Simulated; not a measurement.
Ga$_{4}$As$_{4}$I: geometry relaxation (part 1 of 4)

- system: Ga$_{4}$As$_{4}$I (slab, 18 atoms in the cell)
- method: DFT PBE+D3(BJ), scalar-relativistic, plane waves, PAW, no spin polarisation

The structure derives from an entry of the Crystallography Open Database. The input holds or restrains some coordinates. Forces given for the steps count only the free coordinates. It belongs to a series of runs on one base structure; here: 1 I2 a cell, flat, over a top Ga site. Figures and captions count atoms from 1; the log counts them from 0 in places.

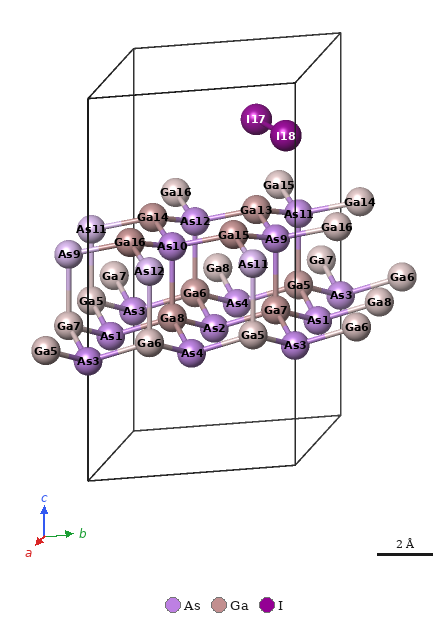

Fig. 1: The structure as given in the input (ball-and-stick view of the cell of the calculation, with the vacuum cut short, seen slightly off an axis; neighbours outside the cell are drawn fainter; atoms are numbered from 1 in the order of the input). An atom can appear more than once, as a periodic image.

The input:
```yaml
crystal:
  lattice:
    - [8.0267120225, 0.0, 0.0]
    - [-4.0133560112, 6.9513365203, 0.0]
    - [0.0, 0.0, 22.0961143265]
  atoms:
    - { symbol: As, position: [0.5, 0.0, 0.3620546076] }
    - { symbol: As, position: [0.5, 0.5, 0.3620546076] }
    - { symbol: As, position: [0.0, 0.0, 0.3620546076] }
    - { symbol: As, position: [0.0, 0.5, 0.3620546076] }
    - { symbol: Ga, position: [0.1666666667, 0.8333333333, 0.3991300342] }
    - { symbol: Ga, position: [0.1666666667, 0.3333333333, 0.3991300342] }
    - { symbol: Ga, position: [0.6666666667, 0.8333333333, 0.3991300342] }
    - { symbol: Ga, position: [0.6666666667, 0.3333333333, 0.3991300342] }
    - { symbol: As, position: [0.6666666667, 0.8333333333, 0.5214078716] }
    - { symbol: As, position: [0.6666666667, 0.3333333333, 0.5214078716] }
    - { symbol: As, position: [0.1666666667, 0.8333333333, 0.5214078716] }
    - { symbol: As, position: [0.1666666667, 0.3333333333, 0.5214078716] }
    - { symbol: Ga, position: [0.3333333333, 0.6666666667, 0.547140938] }
    - { symbol: Ga, position: [0.3333333333, 0.1666666667, 0.547140938] }
    - { symbol: Ga, position: [0.8333333333, 0.6666666667, 0.547140938] }
    - { symbol: Ga, position: [0.8333333333, 0.1666666667, 0.547140938] }
    - { symbol: I, position: [0.3333333333, 0.6666666667, 0.7019192827] }
    - { symbol: I, position: [0.7293184029, 0.8958787255, 0.7019192827] }
basis:
  ecutwfc: 420
kpoints:
  mp_grid: { grid: [2, 2, 1] }
hamiltonian:
  xc: pbe
  dispersion: d3bj
scf:
  occupations: { method: gaussian, width: 0.05 }
output:
  forces: true
  eigenvalues: true
  write_density: true
  write_potential: true
  elf: true
  volumetric_format: npy
relax:
  adjacent_minimum: "off"
  f_tol: 0.04
  max_steps: 100
  constraints: [{ sites: [0, 1, 2, 3, 4, 5, 6, 7] }]
efield:
  axis: 3
  dipole_correction: true
  ramp_width: 0.04
```

Machine: 4 threads of Arm Neoverse V2, 24 GiB of memory available, shared host.

Launch command:
```bash
dft run input.yaml --threads 4 --pin off --max-ram 10240MiB --backend cpu --events-out ev --progress --plain --runs-dir out
```

The program's output:
```
Engine: dft, aarch64-unknown-linux-gnu
Pseudopotentials: kind: paw
Pseudopotential: As, paw, valence charge 15, recommended cutoff 420 eV (normal), As.paw
Pseudopotential: Ga, paw, valence charge 13, recommended cutoff 420 eV (normal), Ga.paw
Pseudopotential: I, paw, valence charge 17, recommended cutoff 420 eV (normal), I.paw
Functional definition: PBE
  parameter kappa = 0.804
  parameter beta = 0.06672455060314922
  exchange = pbe_x(kappa = kappa, mu = beta*pi^2/3)
  correlation = pbe_c(beta = beta)
Crystal: 18 atoms, lattice volume = 1232.883 Å³
Basis set: ecut = 420 eV, 24175 PW (Γ), exchange–correlation on 108×108×300 points (8 copies of the dense FFT grid, shifted against one another)
Bands: 155, of which v1, the nominal top of the filled ones, is band 129 counted from 1 (128 counted from 0)
Symmetry: 1 space group operations
Space group: P1 (ITA 1), of the structure as read, at distance tolerance 1.1e-4 Å
k-points: 4
Non-local potential: As, projectors of the file, l = 0: 2, l = 1: 2, l = 2: 3, l = 3: 1
Non-local potential: Ga, projectors of the file, l = 0: 2, l = 1: 2, l = 2: 3, l = 3: 1
Non-local potential: I, projectors of the file, l = 0: 2, l = 1: 2, l = 2: 2, l = 3: 2
PAW form: soft (Blöchl's): semilocal exchange-correlation on the pseudo side does not see the compensation charge
PAW one-centre angular grid: As, 590 points (default); XC on 64 Gauss nodes
PAW one-centre angular grid: Ga, 590 points (default); XC on 64 Gauss nodes
PAW one-centre angular grid: I, 590 points (default); XC on 64 Gauss nodes
Initial density: superposition of atomic densities (neutral atoms: chi_scale 0, normalization atom), corrected by the library's trained network
Initial wavefunctions: pseudopotential atomic-orbital guess
Functional: x = pbe(κ = 0.804, μ = 0.2195149727645171), c = pbe(β = 0.06672455060314922)
SCF iter   1: F=—  HF=-84142.303562 eV  |F-HF|=—  |Δ(HF+E_count)|=         —  Δρ=2.95e-3  dr2=5.55e-1  ethr=1.77e-3  p=0.143 e·Å  D=2.10e-2 V/Å  ΔV_dip=-0.46 eV  dr2_dipole=9.28e-2  V_vac-E_F(+/−)=4.97/5.43 eV  ⟨swp⟩=6.2  Hψ=2356  notcnv=0  defer=45
efield: sawtooth ramp at fractional position 0.0120 (placed from the atoms, in the widest stretch of the axis that holds none; the zero of the levels goes with the place), width 0.0400; the density the first Hamiltonian is built on has a dipole p = 0.143 e·Å; the dipole correction subtracts the counter field D = 2.10e-2 V/Å, which shifts the + side's vacuum level by -0.46 eV against the − side's; the planar-averaged density in the ramp window peaks in size at 3.8e-5 e/Å³
preconditioner: auto → LDOS  [metal: Δε(μ)=0.047 eV  Ē_g=13.558 eV  σ=0.050 eV  W_gap=0.48  n_scr=188 (ndim 8)  ℏωp=13.3 eV  f_vac=0.591  D(μ)=14.36/eV (n_scr^D=52)  β→1.0]
SCF iter   2: F=—  HF=-84142.281814 eV  |F-HF|=—  |Δ(HF+E_count)|=   2.17e-2  Δρ=2.11e-3  dr2=7.14e-1  ethr=2.15e-4  p=0.232 e·Å  D=3.40e-2 V/Å  ΔV_dip=-0.75 eV  dr2_dipole=2.96e-1  V_vac-E_F(+/−)=4.85/5.60 eV  ⟨swp⟩=3.0  Hψ=815  notcnv=0  defer=74
SCF iter   3: F=—  HF=-84142.261952 eV  |F-HF|=—  |Δ(HF+E_count)|=   1.99e-2  Δρ=1.16e-3  dr2=1.16e-1  ethr=2.15e-4  p=0.201 e·Å  D=2.95e-2 V/Å  ΔV_dip=-0.65 eV  dr2_dipole=3.22e-2  V_vac-E_F(+/−)=4.86/5.51 eV  ⟨swp⟩=2.2  Hψ=637  notcnv=0  defer=74
SCF iter   4: F=—  HF=-84142.260195 eV  |F-HF|=—  |Δ(HF+E_count)|=   1.76e-3  Δρ=9.05e-4  dr2=4.56e-2  ethr=4.51e-5  p=0.195 e·Å  D=2.86e-2 V/Å  ΔV_dip=-0.63 eV  dr2_dipole=4.27e-3  V_vac-E_F(+/−)=4.85/5.48 eV  ⟨swp⟩=2.0  Hψ=1019  notcnv=0  defer=74
SCF iter   5: F=—  HF=-84142.255127 eV  |F-HF|=—  |Δ(HF+E_count)|=   5.07e-3  Δρ=1.65e-4  dr2=1.24e-3  ethr=1.77e-5  p=0.201 e·Å  D=2.95e-2 V/Å  ΔV_dip=-0.65 eV  dr2_dipole=4.20e-4  V_vac-E_F(+/−)=4.83/5.48 eV  ⟨swp⟩=2.0  Hψ=669  notcnv=0  defer=74
SCF iter   6: F=—  HF=-84142.255185 eV  |F-HF|=—  |Δ(HF+E_count)|=   5.83e-5  Δρ=9.80e-5  dr2=4.69e-4  ethr=4.80e-7  p=0.202 e·Å  D=2.96e-2 V/Å  ΔV_dip=-0.66 eV  dr2_dipole=1.17e-4  V_vac-E_F(+/−)=4.83/5.48 eV  ⟨swp⟩=2.0  Hψ=941  notcnv=0  defer=74
SCF iter   7: F=—  HF=-84142.255189 eV  |F-HF|=—  |Δ(HF+E_count)|=   3.59e-6  Δρ=7.32e-5  dr2=3.71e-4  ethr=1.82e-7  p=0.202 e·Å  D=2.97e-2 V/Å  ΔV_dip=-0.66 eV  dr2_dipole=8.52e-5  V_vac-E_F(+/−)=4.82/5.48 eV  ⟨swp⟩=2.0  Hψ=817  notcnv=0  defer=74
SCF iter   8: F=—  HF=-84142.255187 eV  |F-HF|=—  |Δ(HF+E_count)|=   1.61e-6  Δρ=5.54e-5  dr2=1.97e-4  ethr=1.44e-7  p=0.203 e·Å  D=2.98e-2 V/Å  ΔV_dip=-0.66 eV  dr2_dipole=2.01e-5  V_vac-E_F(+/−)=4.82/5.48 eV  ⟨swp⟩=1.0  Hψ=546  notcnv=0  defer=74
SCF iter   9: F=—  HF=-84142.255177 eV  |F-HF|=—  |Δ(HF+E_count)|=   9.62e-6  Δρ=3.93e-5  dr2=7.00e-5  ethr=7.63e-8  p=0.203 e·Å  D=2.98e-2 V/Å  ΔV_dip=-0.66 eV  dr2_dipole=4.10e-6  V_vac-E_F(+/−)=4.82/5.48 eV  ⟨swp⟩=1.5  Hψ=548  notcnv=0  defer=74
SCF iter  10: F=—  HF=-84142.255173 eV  |F-HF|=—  |Δ(HF+E_count)|=   4.25e-6  Δρ=3.10e-5  dr2=5.43e-5  ethr=1.55e-8  p=0.203 e·Å  D=2.98e-2 V/Å  ΔV_dip=-0.66 eV  dr2_dipole=4.13e-6  V_vac-E_F(+/−)=4.82/5.48 eV  ⟨swp⟩=21.8  Hψ=6966  notcnv=0
SCF iter  11: F=-84142.255153 eV  HF=-84142.255169 eV  |F-HF|=1.60e-5  |Δ(HF+E_count)|=   4.29e-6  Δρ=2.32e-5  dr2=2.16e-5  ethr=1.55e-8  p=0.204 e·Å  D=2.99e-2 V/Å  ΔV_dip=-0.66 eV  dr2_dipole=5.47e-9  V_vac-E_F(+/−)=4.82/5.48 eV  ⟨swp⟩=12.2  Hψ=4952  notcnv=0
SCF 1 converged in 11 iterations: F = -84142.255153 eV  dr2 = 2.16e-5
  greatest PAW one-centre occupation: 0.999 electrons in one spin orbital (limit 2), on the As atom at site 3 (counted from 0), in its partial waves of l = 2
relax step   1: F+E_penalty+E_count = -84142.25515284 eV  Δ(F+E_penalty+E_count) = +0.000e0 eV  max|allowed force component| = 9.216e-1 eV/Å  Δτ_max = 0.0000 Å  (11 SCF iters, dr2 threshold 4.00e-5 eV, accepted)
Initial density: handed on by an earlier stage of this run
Initial wavefunctions: those handed on with the density
iter 1 solved again at ethr=7.20e-4 eV; its pass at ethr=3.10e-3 eV (dr2=1.86e0 eV) is discarded
SCF iter   1: F=—  HF=-84142.836122 eV  |F-HF|=—  |Δ(HF+E_count)|=         —  Δρ=4.14e-3  dr2=1.88e0  ethr=7.20e-4  p=0.204 e·Å  D=2.99e-2 V/Å  ΔV_dip=-0.66 eV  dr2_dipole=8.94e-1  V_vac-E_F(+/−)=5.20/5.86 eV  ⟨swp⟩=1.8  Hψ=1969  notcnv=0  defer=73
efield: sawtooth ramp at fractional position 0.0120 (handed on by an earlier solve), width 0.0400; the density the first Hamiltonian is built on has a dipole p = 0.204 e·Å; the dipole correction subtracts the counter field D = 2.99e-2 V/Å, which shifts the + side's vacuum level by -0.66 eV against the − side's; the planar-averaged density in the ramp window peaks in size at 6.0e-6 e/Å³
preconditioner: auto → LDOS  [insulator: Δε(μ)=0.065 eV  Ē_g=13.547 eV  σ=0.050 eV  W_gap=0.64  n_scr=188 (ndim 8)  ℏωp=13.3 eV  f_vac=0.591  D(μ)=16.25/eV (n_scr^D=64)  ε∞_Penn≈2.0  β→1.0]
SCF iter   2: F=—  HF=-84142.764707 eV  |F-HF|=—  |Δ(HF+E_count)|=   7.14e-2  Δρ=2.52e-3  dr2=5.12e-1  ethr=7.20e-4  p=0.188 e·Å  D=2.75e-2 V/Å  ΔV_dip=-0.61 eV  dr2_dipole=2.15e-1  V_vac-E_F(+/−)=5.19/5.80 eV  ⟨swp⟩=2.5  Hψ=1066  notcnv=0  defer=73
SCF iter   3: F=—  HF=-84142.746853 eV  |F-HF|=—  |Δ(HF+E_count)|=   1.79e-2  Δρ=2.61e-3  dr2=5.06e-1  ethr=1.99e-4  p=0.158 e·Å  D=2.31e-2 V/Å  ΔV_dip=-0.51 eV  dr2_dipole=2.34e-1  V_vac-E_F(+/−)=5.17/5.68 eV  ⟨swp⟩=3.0  Hψ=1213  notcnv=0  defer=74
SCF iter   4: F=—  HF=-84142.725762 eV  |F-HF|=—  |Δ(HF+E_count)|=   2.11e-2  Δρ=2.69e-3  dr2=1.17e0  ethr=1.96e-4  p=0.113 e·Å  D=1.66e-2 V/Å  ΔV_dip=-0.37 eV  dr2_dipole=5.34e-1  V_vac-E_F(+/−)=5.25/5.61 eV  ⟨swp⟩=2.2  Hψ=1120  notcnv=0  defer=74  recentre
SCF iter   5: F=—  HF=-84142.722477 eV  |F-HF|=—  |Δ(HF+E_count)|=   3.28e-3  Δρ=1.55e-3  dr2=3.69e-1  ethr=1.96e-4  p=0.140 e·Å  D=2.05e-2 V/Å  ΔV_dip=-0.45 eV  dr2_dipole=1.68e-1  V_vac-E_F(+/−)=5.17/5.62 eV  ⟨swp⟩=2.0  Hψ=586  notcnv=0  defer=74
SCF iter   6: F=—  HF=-84142.709948 eV  |F-HF|=—  |Δ(HF+E_count)|=   1.25e-2  Δρ=1.03e-3  dr2=1.69e-1  ethr=1.43e-4  p=0.130 e·Å  D=1.91e-2 V/Å  ΔV_dip=-0.42 eV  dr2_dipole=8.12e-2  V_vac-E_F(+/−)=5.17/5.59 eV  ⟨swp⟩=1.0  Hψ=673  notcnv=0  defer=74
SCF iter   7: F=—  HF=-84142.705645 eV  |F-HF|=—  |Δ(HF+E_count)|=   4.30e-3  Δρ=1.42e-4  dr2=1.27e-3  ethr=6.56e-5  p=0.116 e·Å  D=1.71e-2 V/Å  ΔV_dip=-0.38 eV  dr2_dipole=4.41e-4  V_vac-E_F(+/−)=5.19/5.57 eV  ⟨swp⟩=1.0  Hψ=589  notcnv=0  defer=74
SCF iter   8: F=—  HF=-84142.705657 eV  |F-HF|=—  |Δ(HF+E_count)|=   1.20e-5  Δρ=8.00e-5  dr2=1.11e-3  ethr=4.94e-7  p=0.116 e·Å  D=1.70e-2 V/Å  ΔV_dip=-0.38 eV  dr2_dipole=5.36e-4  V_vac-E_F(+/−)=5.19/5.57 eV  ⟨swp⟩=2.0  Hψ=853  notcnv=0  defer=74
SCF iter   9: F=-84142.705630 eV  HF=-84142.705653 eV  |F-HF|=2.25e-5  |Δ(HF+E_count)|=   4.62e-6  Δρ=3.02e-5  dr2=3.31e-5  ethr=2.06e-8  p=0.117 e·Å  D=1.71e-2 V/Å  ΔV_dip=-0.38 eV  dr2_dipole=3.91e-7  V_vac-E_F(+/−)=5.19/5.57 eV  ⟨swp⟩=19.8  Hψ=5966  notcnv=0
SCF 2 converged in 9 iterations: F = -84142.705630 eV  dr2 = 3.31e-5
[... from here on the iterations of each SCF are left out, up to the last one ...]
relax step   2: F+E_penalty+E_count = -84142.70563019 eV  Δ(F+E_penalty+E_count) = -4.505e-1 eV  max|allowed force component| = 9.125e-1 eV/Å  Δτ_max = 0.1942 Å  (9 SCF iters, dr2 threshold 5.31e-5 eV, accepted)
[... from here on the SCF iterations and repeated set-up lines of each step are left out, up to the last step ...]
SCF 3 converged in 9 iterations: F = -84143.171140 eV  dr2 = 3.36e-5
relax step   3: F+E_penalty+E_count = -84143.17114035 eV  Δ(F+E_penalty+E_count) = -4.655e-1 eV  max|allowed force component| = 6.697e-1 eV/Å  Δτ_max = 0.1950 Å  (9 SCF iters, dr2 threshold 5.20e-5 eV, accepted)
SCF 4 converged in 10 iterations: F = -84143.532285 eV  dr2 = 5.58e-5
relax step   4: F+E_penalty+E_count = -84143.53228487 eV  Δ(F+E_penalty+E_count) = -3.611e-1 eV  max|allowed force component| = 8.090e-1 eV/Å  Δτ_max = 0.1949 Å  (10 SCF iters, dr2 threshold 1.00e-4 eV, accepted)
SCF 5 converged in 11 iterations: F = -84143.849971 eV  dr2 = 6.87e-5
relax step   5: F+E_penalty+E_count = -84143.84997089 eV  Δ(F+E_penalty+E_count) = -3.177e-1 eV  max|allowed force component| = 8.996e-1 eV/Å  Δτ_max = 0.1951 Å  (11 SCF iters, dr2 threshold 1.00e-4 eV, accepted)
SCF 6 converged in 8 iterations: F = -84144.152603 eV  dr2 = 7.79e-5
relax step   6: F+E_penalty+E_count = -84144.15260338 eV  Δ(F+E_penalty+E_count) = -3.026e-1 eV  max|allowed force component| = 7.430e-1 eV/Å  Δτ_max = 0.1951 Å  (8 SCF iters, dr2 threshold 1.00e-4 eV, accepted)
SCF 7 converged in 7 iterations: F = -84144.332421 eV  dr2 = 9.27e-5
relax step   7: F+E_penalty+E_count = -84144.33242111 eV  Δ(F+E_penalty+E_count) = -1.798e-1 eV  max|allowed force component| = 3.448e-1 eV/Å  Δτ_max = 0.2000 Å  (7 SCF iters, dr2 threshold 1.00e-4 eV, accepted)
SCF 8 converged in 8 iterations: F = -84144.413927 eV  dr2 = 2.38e-5
relax step   8: F+E_penalty+E_count = -84144.41392749 eV  Δ(F+E_penalty+E_count) = -8.151e-2 eV  max|allowed force component| = 2.360e-1 eV/Å  Δτ_max = 0.2000 Å  (8 SCF iters, dr2 threshold 2.56e-5 eV, accepted)
SCF 9 converged in 9 iterations: F = -84144.440666 eV  dr2 = 1.08e-5
relax step   9: F+E_penalty+E_count = -84144.44066553 eV  Δ(F+E_penalty+E_count) = -2.674e-2 eV  max|allowed force component| = 5.687e-2 eV/Å  Δτ_max = 0.2000 Å  (9 SCF iters, dr2 threshold 1.20e-5 eV, accepted)
SCF 10 converged in 14 iterations: F = -84144.446301 eV  dr2 = 4.72e-8
relax step  10: F+E_penalty+E_count = -84144.44630073 eV  Δ(F+E_penalty+E_count) = -5.635e-3 eV  max|allowed force component| = 6.813e-2 eV/Å  Δτ_max = 0.2000 Å  (14 SCF iters, accepted)
SCF 11 converged in 13 iterations: F = -84144.449072 eV  dr2 = 5.90e-8
relax step  11: F+E_penalty+E_count = -84144.44907170 eV  Δ(F+E_penalty+E_count) = -2.771e-3 eV  max|allowed force component| = 5.431e-2 eV/Å  Δτ_max = 0.1393 Å  (13 SCF iters, accepted)
SCF 12 converged in 9 iterations: F = -84144.451266 eV  dr2 = 1.58e-6
relax step  12: F+E_penalty+E_count = -84144.45126561 eV  Δ(F+E_penalty+E_count) = -2.194e-3 eV  max|allowed force component| = 3.906e-2 eV/Å  Δτ_max = 0.1057 Å  (9 SCF iters, dr2 threshold 1.87e-6 eV, accepted)
SCF 13 converged in 5 iterations: F = -84144.451267 eV  dr2 = 7.35e-8
relax step  13: F+E_penalty+E_count = -84144.45126704 eV  Δ(F+E_penalty+E_count) = -1.429e-6 eV  max|allowed force component| = 3.899e-2 eV/Å  Δτ_max = 0.0000 Å  (5 SCF iters, accepted)
SCF 14 converged in 11 iterations: F = -84144.452695 eV  dr2 = 2.67e-8
relax step  14: F+E_penalty+E_count = -84144.45269499 eV  Δ(F+E_penalty+E_count) = -1.428e-3 eV  max|allowed force component| = 4.419e-2 eV/Å  Δτ_max = 0.1020 Å  (11 SCF iters, accepted)
SCF 15 converged in 9 iterations: F = -84144.454180 eV  dr2 = 1.66e-6
relax step  15: F+E_penalty+E_count = -84144.45417958 eV  Δ(F+E_penalty+E_count) = -1.485e-3 eV  max|allowed force component| = 7.481e-2 eV/Å  Δτ_max = 0.1950 Å  (9 SCF iters, dr2 threshold 1.95e-6 eV, accepted)
SCF 16 converged in 9 iterations: F = -84144.457088 eV  dr2 = 9.24e-7
```

Cost: the PBE+D3(BJ) relaxation behind this (18 atoms in its input) needed 6.7 min on 4 threads of Arm Neoverse V2. The machine was shared, so the time is rough. The program was a development build.
